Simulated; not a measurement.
# F− with C2H6O: superposition error and deformation, part 2 of 2

Gaussian basis. The steps go on from the part before.

## 11. B3LYP-D4/def2-TZVPPD

Input file free-b/in.yaml:

```yaml
crystal:
  periodic: [false, false, false]
  atoms:
    - {symbol: C, position_ang: [1.173579, -0.238489, 0.059263]}
    - {symbol: O, position_ang: [0.324520, 0.692432, 0.667253]}
    - {symbol: C, position_ang: [-1.023889, 0.352081, 0.515186]}
    - {symbol: H, position_ang: [1.053514, -1.240698, 0.495753]}
    - {symbol: H, position_ang: [2.199450, 0.094979, 0.218177]}
    - {symbol: H, position_ang: [0.986242, -0.310368, -1.021984]}
    - {symbol: H, position_ang: [-1.249250, -0.621831, 0.973522]}
    - {symbol: H, position_ang: [-1.617856, 1.120879, 1.010179]}
    - {symbol: H, position_ang: [-1.312213, 0.307344, -0.545109]}
basis:
  gaussian: {orbitals: "def2-TZVPPD.json"}
hamiltonian: {xc: {name: B3LYP}, dispersion: d4}
```

Started as:

```bash
$ dft run in.yaml --threads 4 --pin off --events-out ev --progress --plain --max-ram 9574MiB
```

Standard output:

```text
Functional definition: B3LYP
  name "B3LYP"
  cite "Stephens, Devlin, Chabalowski & Frisch, J. Phys. Chem. 98, 11623 (1994) doi:10.1021/j100096a001"
  cite "Becke, Phys. Rev. A 38, 3098 (1988) doi:10.1103/PhysRevA.38.3098"
  cite "Lee, Yang & Parr, Phys. Rev. B 37, 785 (1988) doi:10.1103/PhysRevB.37.785"
  cite "Vosko, Wilk & Nusair, Can. J. Phys. 58, 1200 (1980) doi:10.1139/p80-159"
  parameter a0 = 0.2
  parameter ax = 0.72
  parameter ac = 0.81
  exchange = (1 - a0 - ax)*slater_x + ax*b88_x + a0*exact_x
  correlation = (1 - ac)*vwn_rpa_c + ac*lyp_c
886 factors; their error is unknown
mean field evaluation 1: about -4213.8402 eV, gradient 5.5e1 eV
mean field evaluation 2: about -4208.0717 eV, gradient 7.6e1 eV
mean field evaluation 4: about -4220.4056 eV, gradient 3.7e0 eV
mean field evaluation 8: about -4220.4093 eV, gradient 4.8e-2 eV
mean field -4220.40929566 eV, -155.0971809195 hartree, gradient 2.6e-5 eV, S^2 0.000000; 0 other end points of the search recorded, 0 dependent functions left out
reference -4220.40954794 eV, -155.0971901905 hartree; 13, 13 occupied and 203, 203 virtual orbitals, 886 factors
Total energy: -4220.56911957 eV, -155.1030543398 hartree
```

Run time: 1.5 s. Hardware: 4 threads of Arm Neoverse V2, shared host.

## 12. wB97X-V/def2-TZVPPD

Changes to free-b/in.yaml since step 11:

```diff
@@ -14,2 +14,2 @@
   gaussian: {orbitals: "def2-TZVPPD.json"}
-hamiltonian: {xc: {name: B3LYP}, dispersion: d4}
+hamiltonian: {xc: {name: wB97X-V}}
```

Started as:

```bash
$ dft run in.yaml --threads 4 --pin off --events-out ev --progress --plain --max-ram 9574MiB
```

Standard output (excerpt; [...] marks lines left out):

```text
[... 5 set-up lines as earlier in the session ...]
[...]
      + integral(e_c_pw_opposite_spin*poly(b97_u_opposite, cos0, cos1)) + vv10(b, c)
886 factors; their error is unknown
302 factors; integrals over basis functions are off by at most 1.9e-5 eV
[...]
mean field -4218.81010249 eV, -155.0384116542 hartree, gradient 3.8e-5 eV, S^2 0.000000; 0 other end points of the search recorded, 0 dependent functions left out
reference -4218.81010052 eV, -155.0384115820 hartree; 13, 13 occupied and 203, 203 virtual orbitals, 886 factors
Total energy: -4218.81010052 eV, -155.0384115820 hartree
```

Run time: 3.7 s. Hardware: 4 threads of Arm Neoverse V2, shared host.

## 13. wB97M-V/def2-TZVPPD

Changes to free-b/in.yaml since step 12:

```diff
@@ -14,2 +14,2 @@
   gaussian: {orbitals: "def2-TZVPPD.json"}
-hamiltonian: {xc: {name: wB97X-V}}
+hamiltonian: {xc: {name: wB97M-V}}
```

Started as:

```bash
$ dft run in.yaml --threads 4 --pin off --events-out ev --progress --plain --max-ram 9574MiB
```

Standard output (excerpt; [...] marks lines left out):

```text
[... 5 set-up lines as earlier in the session ...]
  # Of w^i u^j: cxij and so on, Table III.
[...]
  gx(w, u) = 1 - cx + cx01*u + cx10*w
  gss(w, u) = css00 + css04*u^4 + css10*w + css20*w^2 + css43*w^4*u^3
  gos(w, u) = cos00 + cos10*w + (cos20 + cos21*u)*w^2 + (cos60 + cos61*u)*w^6
[...]
      + integral(e_c_pw_mod_opposite_spin*gos(b97_w_opposite, b97_u_opposite)) + vv10(b, c)
886 factors; their error is unknown
302 factors; integrals over basis functions are off by at most 1.9e-5 eV
[...]
mean field -4218.04549039 eV, -155.0103126780 hartree, gradient 4.0e-5 eV, S^2 0.000000; 0 other end points of the search recorded, 0 dependent functions left out
reference -4218.04554105 eV, -155.0103145398 hartree; 13, 13 occupied and 203, 203 virtual orbitals, 886 factors
Total energy: -4218.04554105 eV, -155.0103145398 hartree
```

Wall time 4.1 s (4 threads of Arm Neoverse V2, shared host).

## 14. B2PLYP/def2-TZVPPD

Changes to free-b/in.yaml since step 13:

```diff
@@ -14,2 +14,2 @@
   gaussian: {orbitals: "def2-TZVPPD.json"}
-hamiltonian: {xc: {name: wB97M-V}}
+hamiltonian: {xc: {name: B2PLYP}}
```

Started as:

```bash
$ dft run in.yaml --threads 4 --pin off --events-out ev --progress --plain --max-ram 9574MiB
```

Standard output (excerpt; [...] marks lines left out):

```text
[... 5 set-up lines as earlier in the session ...]
[...]
1239 factors; integrals over basis functions are off by at most 1.2e-3 eV
[...]
mean field -4211.40658976 eV, -154.7663375799 hartree, gradient 3.7e-6 eV, S^2 0.000000; 0 other end points of the search recorded, 0 dependent functions left out
3 core orbitals not correlated: weight in the atoms' cores, before any rotation towards them, 1.000 or more for the frozen orbitals, at most 0.000 for the correlated occupied ones
reference -4211.40674665 eV, -154.7663433453 hartree; 10, 10 occupied and 203, 203 virtual orbitals, 1239 factors
second order -19.59060288 eV of doubles, -0.00000000 eV of singles
Total energy: -4216.69620942 eV, -154.9607275170 hartree
```

It took 2.6 s on 4 threads of Arm Neoverse V2, shared host.

## 15. BLYP-D4/def2-TZVPPD

Changes to free-b/in.yaml since step 14:

```diff
@@ -14,2 +14,2 @@
   gaussian: {orbitals: "def2-TZVPPD.json"}
-hamiltonian: {xc: {name: B2PLYP}}
+hamiltonian: {xc: {name: BLYP}, dispersion: d4}
```

Started as:

```bash
$ dft run in.yaml --threads 4 --pin off --events-out ev --progress --plain --max-ram 9574MiB
```

Standard output:

```text
Functional definition: BLYP
  name "BLYP"
[... 2 set-up lines as earlier in the session ...]
  parameter beta = 0.0042
  parameter a = 0.04918
  parameter b = 0.132
  parameter c = 0.2533
  parameter d = 0.349
  exchange = b88_x(beta = beta)
  correlation = lyp_c(a = a, b = b, c = c, d = d)
886 factors; their error is unknown
mean field evaluation 1: about -4208.3931 eV, gradient 6.7e1 eV
mean field evaluation 2: about -4181.6099 eV, gradient 1.3e2 eV
mean field evaluation 4: about -4218.3907 eV, gradient 9.9e0 eV
mean field evaluation 8: about -4218.5162 eV, gradient 6.8e-1 eV
mean field evaluation 16: about -4218.5167 eV, gradient 7.1e-5 eV
mean field -4218.51670385 eV, -155.0276294532 hartree, gradient 7.1e-5 eV, S^2 0.000000; 0 other end points of the search recorded, 0 dependent functions left out
reference -4218.51703574 eV, -155.0276416501 hartree; 13, 13 occupied and 203, 203 virtual orbitals, 886 factors
Total energy: -4218.74948502 eV, -155.0361840033 hartree
```

Wall time 1.1 s (4 threads of Arm Neoverse V2, shared host).

## 16. revPBE-D4/def2-TZVPPD

Changes to free-b/in.yaml since step 15:

```diff
@@ -14,2 +14,2 @@
   gaussian: {orbitals: "def2-TZVPPD.json"}
-hamiltonian: {xc: {name: BLYP}, dispersion: d4}
+hamiltonian: {xc: {name: revPBE}, dispersion: d4}
```

Started as:

```bash
$ dft run in.yaml --threads 4 --pin off --events-out ev --progress --plain --max-ram 9574MiB
```

Standard output (excerpt; [...] marks lines left out):

```text
Functional definition: revPBE
  name "revPBE"
  cite "Zhang & Yang, Phys. Rev. Lett. 80, 890 (1998) doi:10.1103/PhysRevLett.80.890"
[... 1 set-up line as earlier in the session ...]
  parameter kappa = 1.245
[... 3 set-up lines as earlier in the session ...]
886 factors; their error is unknown
mean field evaluation 1: about -4210.3003 eV, gradient 6.1e1 eV
mean field evaluation 2: about -4192.4355 eV, gradient 1.1e2 eV
mean field evaluation 4: about -4218.7506 eV, gradient 7.5e0 eV
mean field evaluation 8: about -4218.8496 eV, gradient 4.8e-2 eV
mean field evaluation 16: about -4218.8143 eV, gradient 6.3e-5 eV
mean field -4218.81425354 eV, -155.0385642027 hartree, gradient 2.1e-5 eV, S^2 0.000000; 0 other end points of the search recorded, 0 dependent functions left out
reference -4218.81430639 eV, -155.0385661450 hartree; 13, 13 occupied and 203, 203 virtual orbitals, 886 factors
Total energy: -4219.21190574 eV, -155.0531776514 hartree
```

It took 1.1 s on 4 threads of Arm Neoverse V2, shared host.

## 17. B97M-V/def2-TZVPPD

Changes to free-b/in.yaml since step 16:

```diff
@@ -14,2 +14,2 @@
   gaussian: {orbitals: "def2-TZVPPD.json"}
-hamiltonian: {xc: {name: revPBE}, dispersion: d4}
+hamiltonian: {xc: {name: B97M-V}}
```

Started as:

```bash
$ dft run in.yaml --threads 4 --pin off --events-out ev --progress --plain --max-ram 9574MiB
```

Standard output (excerpt; [...] marks lines left out):

```text
[... 5 set-up lines as earlier in the session ...]
  # Of w^i u^j: cxij and so on, Table III.
[...]
  gx(w, u) = cx00 + cx01*u + cx02*u^2 + (cx10 + cx11*u)*w
  gss(w, u) = css00 + css02*u^2 + css10*w + (css32*w^3 + css42*w^4)*u^2
  gos(w, u) = cos00 + cos01*u + cos03*u^3 + cos10*w + cos32*w^3*u^2
[...]
      + integral(e_c_pw_mod_opposite_spin*gos(b97_w_opposite, b97_u_opposite)) + vv10(b, c)
886 factors; their error is unknown
[...]
mean field -4219.49592009 eV, -155.0636149862 hartree, gradient 5.8e-5 eV, S^2 0.000000; 0 other end points of the search recorded, 0 dependent functions left out
reference -4219.49597874 eV, -155.0636171415 hartree; 13, 13 occupied and 203, 203 virtual orbitals, 886 factors
Total energy: -4219.49597874 eV, -155.0636171415 hartree
```

It took 4.2 s on 4 threads of Arm Neoverse V2, shared host.

## 18. HSE06-D4/def2-TZVPPD

Changes to free-b/in.yaml since step 17:

```diff
@@ -14,2 +14,2 @@
   gaussian: {orbitals: "def2-TZVPPD.json"}
-hamiltonian: {xc: {name: B97M-V}}
+hamiltonian: {xc: hse06, dispersion: d4}
```

Started as:

```bash
$ dft run in.yaml --threads 4 --pin off --events-out ev --progress --plain --max-ram 9574MiB
```

Standard output (excerpt; [...] marks lines left out):

```text
Functional definition: HSE06
  name "HSE06"
  cite "Heyd, Scuseria & Ernzerhof, J. Chem. Phys. 118, 8207 (2003) doi:10.1063/1.1564060"
  cite "Krukau, Vydrov, Izmaylov & Scuseria, J. Chem. Phys. 125, 224106 (2006) doi:10.1063/1.2404663"
  cite "Heyd & Scuseria, J. Chem. Phys. 120, 7274 (2004) doi:10.1063/1.1668634"
  cite "Ernzerhof & Perdew, J. Chem. Phys. 109, 3313 (1998) doi:10.1063/1.476928"
[... 2 set-up lines as earlier in the session ...]
[...]
  # The whole range is PBE's own exchange, as in plane waves. The composition of these papers is wPBEh.
[...]
886 factors; their error is unknown
102 factors; integrals over basis functions are off by at most 2.2e-6 eV
[...]
mean field -4214.97910097 eV, -154.8976249451 hartree, gradient 2.9e-5 eV, S^2 0.000000; 0 other end points of the search recorded, 0 dependent functions left out
reference -4214.97914324 eV, -154.8976264985 hartree; 13, 13 occupied and 203, 203 virtual orbitals, 886 factors
Total energy: -4215.05412730 eV, -154.9003821118 hartree
```

Run time: 1.4 s. Hardware: 4 threads of Arm Neoverse V2, shared host.

## 19. CCSD(T)/def2-TZVPPD

Changes to free-b/in.yaml since step 18:

```diff
@@ -14,2 +14,2 @@
   gaussian: {orbitals: "def2-TZVPPD.json"}
-hamiltonian: {xc: hse06, dispersion: d4}
+correlation: {method: ccsd_t}
```

Started as:

```bash
$ dft run in.yaml --threads 4 --pin off --events-out ev --progress --plain --max-ram 9574MiB
```

Standard output (excerpt; [...] marks lines left out):

```text
[... 4 set-up lines as earlier in the session ...]
[...]
1239 factors; integrals over basis functions are off by at most 1.2e-3 eV
[...]
mean field -4194.18011001 eV, -154.1332761256 hartree, gradient 1.4e-6 eV, S^2 0.000000; 0 other end points of the search recorded, 0 dependent functions left out
3 core orbitals not correlated: weight in the atoms' cores, before any rotation towards them, 1.000 or more for the frozen orbitals, at most 0.000 for the correlated occupied ones
reference -4194.18011001 eV, -154.1332761256 hartree; 10, 10 occupied and 203, 203 virtual orbitals, 1239 factors
second order -16.30301295 eV of doubles, -0.00000000 eV of singles
cycle   1  -16.66226032 eV  change   -3.6e-1 eV  update   8.0e-2
[...]
cycle   9  -17.12720432 eV  change   -4.3e-6 eV  update   1.2e-5
perturbative correction -0.61284415 eV, -0.0225216072 hartree
Total energy: -4211.92015848 eV, -154.7852108822 hartree
```

Wall time 13 s (4 threads of Arm Neoverse V2, shared host); peak memory 2.2 GiB.

## 20. The split

| method | interaction with counterpoise (meV) | without | superposition error | deformation | binding energy |
| --- | --- | --- | --- | --- | --- |
| PBE-D4 | -700 | -708 | 8 | 40 | -660 |
| revPBE-D4 | -642 | -651 | 9 | 36 | -606 |
| BLYP-D4 | -648 | -656 | 8 | 39 | -609 |
| r2SCAN-D4 | -720 | -724 | 4 | 57 | -663 |
| B97M-V | -687 | -691 | 4 | 72 | -615 |
| PBE0-D4 | -707 | -710 | 3 | 64 | -642 |
| B3LYP-D4 | -677 | -681 | 4 | 60 | -617 |
| HSE06-D4 | -705 | -708 | 3 | 64 | -641 |
| wB97X-V | -665 | -667 | 3 | 57 | -607 |
| wB97M-V | -677 | -680 | 3 | 61 | -616 |
| B2PLYP | -621 | -635 | 14 | 61 | -560 |
| Hartree-Fock | -524 | -526 | 2 | 103 | -421 |
| MP2 | -609 | -650 | 41 | 58 | -550 |
| CCSD | -617 | -655 | 38 | 61 | -556 |
| CCSD(T) | -635 | -676 | 42 | 52 | -583 |

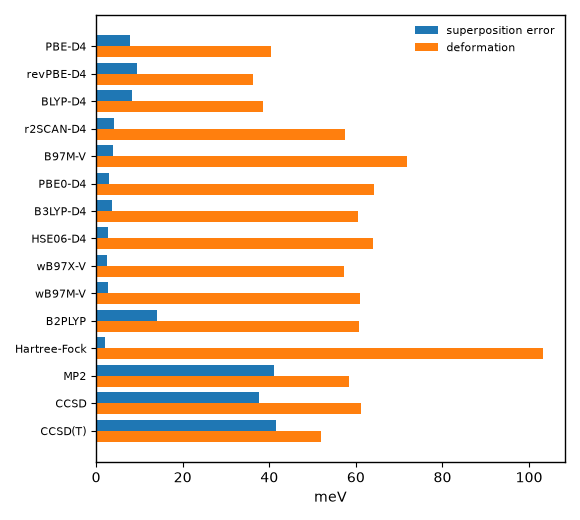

Superposition error and deformation energy by method.

## 21. Outcome

This closing draws on all 2 parts.

| quantity | value |
| --- | --- |
| interaction, CCSD(T) | -635 meV |
| superposition error | 42 meV |
| deformation | 52 meV |
| binding energy | -583 meV |

In this basis the superposition error is 42 meV for CCSD(T) and 5 meV on average for the plain functionals: correlated methods borrow far more, since they need many more functions to converge. Deformation takes back 8 % of the interaction.
